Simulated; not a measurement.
## Single-point calculation, with input and output: CH6Si

System: CH6Si.
Method: RHF-CCSD(T), frozen core/def2-TZVPPD.

The geometry comes from this level: PBE0-D4/def2-TZVP.

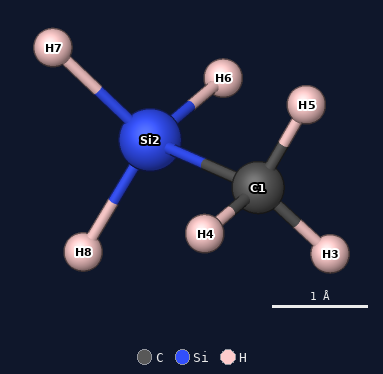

*The structure (ball-and-stick view, seen at a tilt; atoms are numbered from 1 in the order of the input).*

Bond lengths as drawn: C–H 1.09 Å, C–Si 1.87 Å and H–Si 1.49 Å.

Input file:
```yaml
crystal:
  periodic: [false, false, false]
  atoms:
    - {symbol: C, position_ang: [-0.800054, -0.963686, 0.962420]}
    - {symbol: Si, position_ang: [0.417113, 0.342007, 1.514393]}
    - {symbol: H, position_ang: [-0.877607, -0.969817, -0.126616]}
    - {symbol: H, position_ang: [-1.791247, -0.769442, 1.378336]}
    - {symbol: H, position_ang: [-0.481827, -1.955501, 1.291122]}
    - {symbol: H, position_ang: [1.766545, 0.084149, 0.937378]}
    - {symbol: H, position_ang: [0.553894, 0.346992, 2.997034]}
    - {symbol: H, position_ang: [-0.015838, 1.698012, 1.083125]}
basis:
  gaussian: {orbitals: "def2-TZVPPD.json"}
correlation: {method: ccsd_t}
```

Launch command:
```bash
dft run in.yaml --threads 4 --pin off --events-out ev --progress --plain --max-ram 9574MiB
```

Log:
```
Functional definition: HF
  name "HF"
  cite "Fock, Z. Phys. 61, 126 (1930) doi:10.1007/BF01340294"
  parent pbe
  exchange = exact_x
  correlation = 0
1025 factors; integrals over basis functions are off by at most 1.2e-3 eV
mean field evaluation 1: about -8986.7367 eV, gradient 2.4e1 eV
mean field evaluation 2: about -8986.7369 eV, gradient 2.4e1 eV
mean field evaluation 4: about -8988.4815 eV, gradient 2.4e0 eV
mean field evaluation 8: about -8988.5081 eV, gradient 3.6e-4 eV
mean field evaluation 16: about -8988.5076 eV, gradient 2.6e-1 eV
mean field -8988.50811031 eV, -330.3215804243 hartree, gradient 2.3e-6 eV, S^2 0.000000; 0 other end points of the search recorded, 0 dependent functions left out
6 core orbitals not correlated: weight in the atoms' cores, before any rotation towards them, 1.000 or more for the frozen orbitals, at most 0.000 for the correlated occupied ones
reference -8988.50811031 eV, -330.3215804243 hartree; 7, 7 occupied and 174, 174 virtual orbitals, 1025 factors
second order -8.68956387 eV of doubles, -0.00000000 eV of singles
cycle   1  -9.44034703 eV  change   -7.5e-1 eV  update   6.4e-2
cycle   2  -9.73606918 eV  change   -3.0e-1 eV  update   2.0e-2
cycle   3  -9.75927711 eV  change   -2.3e-2 eV  update   5.9e-3
cycle   4  -9.75732982 eV  change    1.9e-3 eV  update   1.9e-3
cycle   5  -9.75695646 eV  change    3.7e-4 eV  update   5.3e-4
cycle   6  -9.75689216 eV  change    6.4e-5 eV  update   1.7e-4
cycle   7  -9.75689705 eV  change   -4.9e-6 eV  update   4.5e-5
cycle   8  -9.75690394 eV  change   -6.9e-6 eV  update   1.4e-5
perturbative correction -0.31209316 eV, -0.0114692121 hartree
Total energy: -8998.57710741 eV, -330.6916092428 hartree
```

Summary:

| quantity | value |
| --- | --- |
| outcome | converged |
| total energy | −8998.5771 eV |
| mean-field energy | −8988.5081 eV |
| CCSD correlation | −9.7569 eV |
| (T) correction | −0.3121 eV |
| T1 diagnostic | 0.010 |
| SCF solution under orbital rotations | stable |
| hardware | 4 threads of Intel Xeon @ 2.50GHz, 31 GiB of memory available, shared host |
| wall time | 8.5 s (CPU time 32 s) |
| peak memory | 1.9 GiB |
